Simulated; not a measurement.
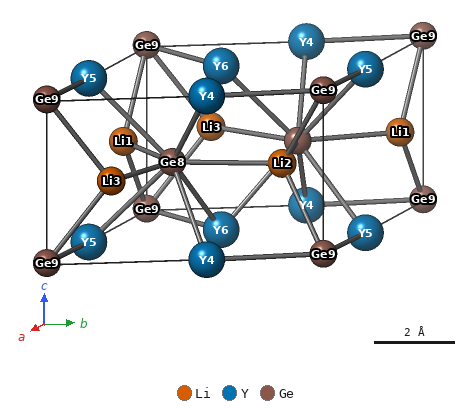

Figure 1. The structure (ball-and-stick view of the cell of the calculation, seen slightly off an axis; atoms are numbered from 1 in the order of the input). An atom can appear more than once, as a periodic image.

# Single-point calculation, with input and output: LiYGe

System: LiYGe (P31m, 9 atoms in the cell).
Method: DFT PBE, scalar-relativistic, plane waves, PAW, no spin polarisation.

The structure derives from a Materials Project entry. Figures and captions count atoms from 1; the log counts them from 0 in places.

Input:
```yaml
crystal:
  lattice:
    - [7.085061469, 0.0, 0.0]
    - [-3.5425307345, 6.1358432196, 0.0]
    - [0.0, 0.0, 4.23013885]
  atoms:
    - { symbol: Li, position: [0.23304863, 0.0, 0.5] }
    - { symbol: Li, position: [0.76695137, 0.76695137, 0.5] }
    - { symbol: Li, position: [0.0, 0.23304863, 0.5] }
    - { symbol: "Y", position: [0.0, 0.57818063, 0.0] }
    - { symbol: "Y", position: [0.57818063, 0.0, 0.0] }
    - { symbol: "Y", position: [0.42181937, 0.42181937, 0.0] }
    - { symbol: Ge, position: [0.33333333, 0.66666667, 0.5] }
    - { symbol: Ge, position: [0.66666667, 0.33333333, 0.5] }
    - { symbol: Ge, position: [0.0, 0.0, 0.011819943] }
basis:
  ecutwfc: 420
  fft_grid_basis: typed
kpoints:
  mp_grid: { grid: [6, 6, 8] }
hamiltonian:
  xc: pbe
  pseudopotentials: { kind: paw }
scf:
  occupations: { method: gaussian, width: 0.05 }
output:
  forces: true
  stress: true
  eigenvalues: true
  bader: true
  write_density: true
  volumetric_format: npy
```

Machine: 2 threads of Intel Xeon @ 2.70GHz, 189 GiB of memory available, shared host.

Launch command:
```bash
dft run input.yaml --threads 2 --pin off --max-ram 4096MiB --backend cpu --events-out ev --progress --plain --runs-dir out
```

The program's output:
```
Engine: dft, x86_64-unknown-linux-gnu
Pseudopotentials: kind: paw
Pseudopotential: Li, paw, valence charge 3, recommended cutoff 420 eV (normal), Li.paw
Pseudopotential: Y, paw, valence charge 11, recommended cutoff 420 eV (normal), Y.paw
Pseudopotential: Ge, paw, valence charge 14, recommended cutoff 420 eV (normal), Ge.paw
Functional definition: PBE
  parameter kappa = 0.804
  parameter beta = 0.06672455060314922
  exchange = pbe_x(kappa = kappa, mu = beta*pi^2/3)
  correlation = pbe_c(beta = beta)
Crystal: 9 atoms, lattice volume = 183.896 Å³
Basis set: ecut = 420 eV, 3597 PW (Γ), exchange–correlation on 96×96×60 points (8 copies of the dense FFT grid, shifted against one another)
Bands: 51, of which v1, the nominal top of the filled ones, is band 42 counted from 1 (41 counted from 0)
Symmetry: 6 space group operations
Space group: P31m (ITA 157), of the structure as read, at distance tolerance 5.7e-5 Å
k-points: 44 of 288 (time reversal used)
Non-local potential: Li, projectors of the file, l = 0: 3, l = 1: 2, l = 2: 1
Non-local potential: Y, projectors of the file, l = 0: 3, l = 1: 2, l = 2: 2, l = 3: 1
Non-local potential: Ge, projectors of the file, l = 0: 2, l = 1: 2, l = 2: 3, l = 3: 1
PAW form: soft (Blöchl's): semilocal exchange-correlation on the pseudo side does not see the compensation charge
PAW one-centre angular grid: Li, 110 points (default); XC on 64 Gauss nodes
PAW one-centre angular grid: Y, 590 points (default); XC on 64 Gauss nodes
PAW one-centre angular grid: Ge, 590 points (default); XC on 64 Gauss nodes
Initial density: superposition of atomic densities (neutral atoms: chi_scale 0, normalization atom), corrected by the library's trained network
Initial wavefunctions: pseudopotential atomic-orbital guess
Functional: x = pbe(κ = 0.804, μ = 0.2195149727645171), c = pbe(β = 0.06672455060314922)
SCF iter   1: F=—  HF=-25051.696328 eV  |F-HF|=—  |Δ(HF+E_count)|=         —  Δρ=1.51e-3  dr2=8.00e-3  ethr=1.77e-3  ⟨swp⟩=6.4  Hψ=9390  notcnv=0
preconditioner: auto → Resta (q_TF=auto, 2.394 Å⁻¹)  ε∞=7.7  [insulator: Δε(μ)=0.105 eV  Ē_g=5.171 eV  σ=0.050 eV  W_gap=0.59  n_scr=44 (ndim 8)  ℏωp=13.4 eV  f_vac=0.000  D(μ)=0.86/eV (n_scr^D=0)  ε∞_Penn≈7.7]
SCF iter   2: F=—  HF=-25051.695451 eV  |F-HF|=—  |Δ(HF+E_count)|=   8.76e-4  Δρ=8.19e-4  dr2=1.61e-3  ethr=9.52e-6  ⟨swp⟩=2.0  Hψ=2758  notcnv=0  defer=5
SCF iter   3: F=—  HF=-25051.695575 eV  |F-HF|=—  |Δ(HF+E_count)|=   1.24e-4  Δρ=2.59e-4  dr2=1.34e-4  ethr=1.92e-6  ⟨swp⟩=2.4  Hψ=3319  notcnv=0  defer=1
automatic band count: iteration 3 solves 50 bands in place of 51: the levels show a gap, and the empty bands left out lie too high to hold charge; the band table lists the bands solved (type scf.n_extra_bands for more)
SCF iter   4: F=—  HF=-25051.695580 eV  |F-HF|=—  |Δ(HF+E_count)|=   4.77e-6  Δρ=1.00e-4  dr2=2.18e-5  ethr=1.59e-7  ⟨swp⟩=2.0  Hψ=3709  notcnv=0  defer=1
SCF iter   5: F=—  HF=-25051.695621 eV  |F-HF|=—  |Δ(HF+E_count)|=   4.13e-5  Δρ=3.08e-5  dr2=2.26e-6  ethr=2.59e-8  ⟨swp⟩=2.0  Hψ=3693  notcnv=0  defer=1
SCF iter   6: F=—  HF=-25051.695622 eV  |F-HF|=—  |Δ(HF+E_count)|=   3.48e-7  Δρ=7.11e-6  dr2=1.15e-7  ethr=2.69e-9  ⟨swp⟩=2.0  Hψ=2522  notcnv=0  defer=1
SCF iter   7: F=-25051.695622 eV  HF=-25051.695622 eV  |F-HF|=1.65e-9  |Δ(HF+E_count)|=   2.53e-8  Δρ=1.49e-6  dr2=6.37e-9  ethr=1.19e-10  ⟨swp⟩=7.6  Hψ=7423  notcnv=0
SCF 1 converged in 7 iterations: F = -25051.695622 eV  dr2 = 6.37e-9
  greatest PAW one-centre occupation: 1.000 electrons in one spin orbital (limit 2), on the Li atom at site 2 (counted from 0), in its partial waves of l = 0
```

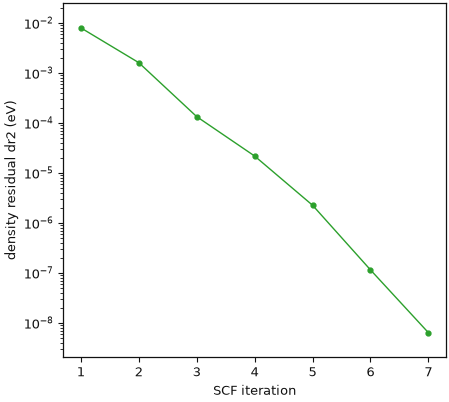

Figure 2. Convergence of the self-consistent field: density residual dr2 against the SCF iteration. The residual falls at every step.

```
SCF converged after 7 iterations
Free energy (F): -25051.695622 eV
Harris-Foulkes:  -25051.695622 eV  (|F-HF|=1.65e-9)
Internal energy: -25051.694545 eV  (E = F + TS)
E sigma→0 (E₀):  -25051.695083 eV
Entropy (-TS):   -0.001077 eV (-0.120 meV/atom)
Fermi energy:    8.631629 eV
--- Per-component energies (eV) ---
  E_band       = -981.024160
  E_kinetic    = 1318.959888
  E_local      = -9548.754193  (includes V_loc(G=0)·N_el)
  E_nonlocal   = 1303.575715
  E_hartree    = 3959.291829
  E_xc         = -782.310759
  E_vxc        = -837.176176  (∫ρ·V_xc dr)
  E_paw        = -14598.225977  (= ΣΔE_a)
  E_vpaw       = -1136.211980  (= ΣTr[D̂ρ^β])
  E_aug_tail   = 0.000871  (compensation charges beyond the density's cutoff)
  E_ewald      = -6704.231918
  E_smearing   = -0.001077  (= −TS)
  E_closure    = 0.000000  (closes the sum)
  Σ components = -25051.695622   (vs F -25051.695622, Δ=0.00e0)
--- Forces (eV/Å), atoms counted from 1 ---
  atom   1  Li     0.01567346    -0.00000000     0.06936168
  atom   2  Li    -0.00783673    -0.01357361     0.06936168
  atom   3  Li    -0.00783673     0.01357361     0.06936168
  atom   4  Y      0.02342580    -0.04057467     0.01666025
  atom   5  Y     -0.04685160    -0.00000000     0.01666025
  atom   6  Y      0.02342580     0.04057467     0.01666025
  atom   7  Ge     0.00000000     0.00000000    -0.00214429
  atom   8  Ge     0.00000000     0.00000000    -0.00214429
  atom   9  Ge     0.00000000     0.00000000    -0.25377684
  max |Σ_I F_I| component: 3.67e-7 eV/Å
--- Stress (GPa, compression-positive) ---
        0.153010       0.000000      -0.000000
        0.000000       0.153010      -0.000000
        0.000000      -0.000000       0.752580
  P = ⅓ Tr σ = 0.3529 GPa (3.529 kbar)
--- Band table (eV; the first three rows and the last of 44) ---
  k-point 0: bands = ["-36.7167", "-36.7063", "-36.7063", "-33.9141", "-33.8890", "-33.8890", "-14.7268", "-14.7268", "-14.7014", "-14.6986", "-14.6986", "-14.6496", "-14.6496", "-14.6268", "-14.6188", "-14.6188", "-14.6123", "-14.6123", "-14.6114", "-14.6114", "-14.6012", "-14.0615", "-14.0291", "-14.0291", "-13.9157", "-13.8825", "-13.7929", "-13.7929", "-13.7685", "-13.7685", "-0.0835", "1.0254", "1.5428", "5.6605", "5.6605", "6.7303", "6.7303", "7.2165", "8.3393", "8.5184", "8.7606", "8.7606", "9.1986", "9.4916", "9.4916", "9.9559", "9.9559", "10.4509", "11.8714", "11.8714"]
  k-point 1: bands = ["-36.7167", "-36.7063", "-36.7063", "-33.9137", "-33.8887", "-33.8887", "-14.7268", "-14.7268", "-14.7009", "-14.6987", "-14.6987", "-14.6472", "-14.6472", "-14.6221", "-14.6213", "-14.6213", "-14.6153", "-14.6153", "-14.6111", "-14.6111", "-14.6004", "-14.0631", "-14.0248", "-14.0248", "-13.9152", "-13.8946", "-13.8057", "-13.8057", "-13.7647", "-13.7647", "0.0342", "1.0689", "1.4836", "5.8295", "5.8295", "6.7424", "6.7424", "7.2371", "7.3845", "8.3630", "8.5057", "8.5057", "9.4803", "9.4803", "9.4974", "10.0667", "10.0667", "10.5966", "11.5894", "11.5894"]
  k-point 2: bands = ["-36.7166", "-36.7062", "-36.7062", "-33.9128", "-33.8878", "-33.8878", "-14.7267", "-14.7267", "-14.6998", "-14.6987", "-14.6987", "-14.6419", "-14.6419", "-14.6327", "-14.6327", "-14.6153", "-14.6153", "-14.6109", "-14.6109", "-14.6105", "-14.5986", "-14.0670", "-14.0151", "-14.0151", "-13.9249", "-13.9126", "-13.8370", "-13.8370", "-13.7552", "-13.7552", "0.3557", "1.1720", "1.3456", "6.2662", "6.2662", "6.3160", "6.8102", "6.8102", "7.2861", "7.3514", "8.0322", "8.0322", "9.4950", "9.4950", "10.2383", "10.2383", "10.2904", "10.8701", "11.0232", "11.0232"]
  k-point 43: bands = ["-36.7166", "-36.7063", "-36.7063", "-33.9012", "-33.9012", "-33.8887", "-14.7286", "-14.7286", "-14.7033", "-14.6986", "-14.6986", "-14.6485", "-14.6342", "-14.6342", "-14.6207", "-14.6194", "-14.6194", "-14.6154", "-14.6108", "-14.6046", "-14.6046", "-14.0034", "-14.0034", "-14.0018", "-13.8768", "-13.8768", "-13.8484", "-13.8484", "-13.8063", "-13.7977", "0.7711", "0.7711", "0.9064", "5.8755", "6.0219", "6.0219", "7.4482", "7.4482", "7.8813", "7.9107", "7.9107", "8.2539", "9.2745", "9.2745", "9.6859", "10.9059", "11.0103", "11.0103", "11.4934", "11.6987"]
--- Bader charges: 9 sites ---
  site symbol  charge [e]  shift [e]
     0     Li      0.8164     0.0006
     1     Li      0.8165     0.0006
     2     Li      0.8164     0.0006
     3      Y      1.4706     0.0000
     4      Y      1.4706     0.0000
     5      Y      1.4706     0.0000
     6     Ge     -2.2396     0.0004
     7     Ge     -2.2394     0.0004
     8     Ge     -2.3822     0.0009
  estimated error of the sums over rays = 6.8e-4 e
```

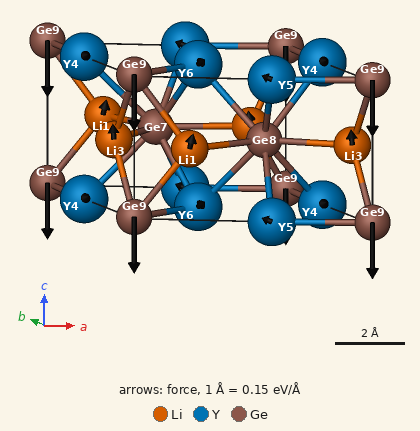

Figure 3. Forces on the atoms as black arrows (ball-and-stick view of the cell of the calculation, seen slightly off an axis; atoms are numbered from 1 in the order of the input); the smallest are left out. The largest act on Ge9 (0.25 eV/Å). The geometry is not a stationary point of this energy.

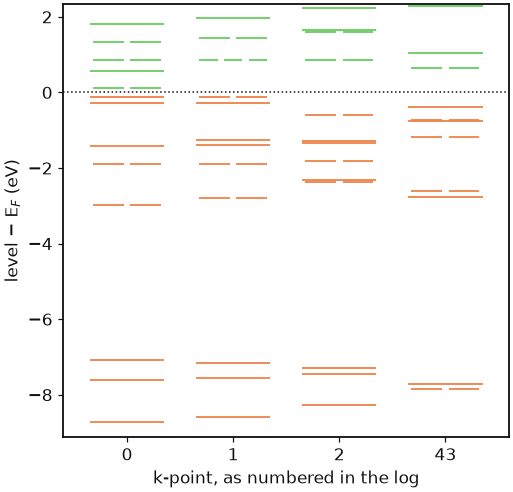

Figure 4. Kohn–Sham levels near the Fermi level (dotted) at the few k-points that the log prints; levels within 0.02 eV of each other stand side by side. The system is metallic on the full mesh.

Key numbers:

```tsv
quantity	value
outcome	converged
space group (tolerance 0.01 Å)	P31m (157)
electrons treated	84
free energy	−25051.6956 eV
Fermi energy	8.632 eV
gap on the k-point mesh	none (metallic)
pressure	0.35 GPa
largest force (length of the vector)	0.254 eV/Å
wall time	38 s (CPU time 74 s)
peak memory	0.62 GiB
```
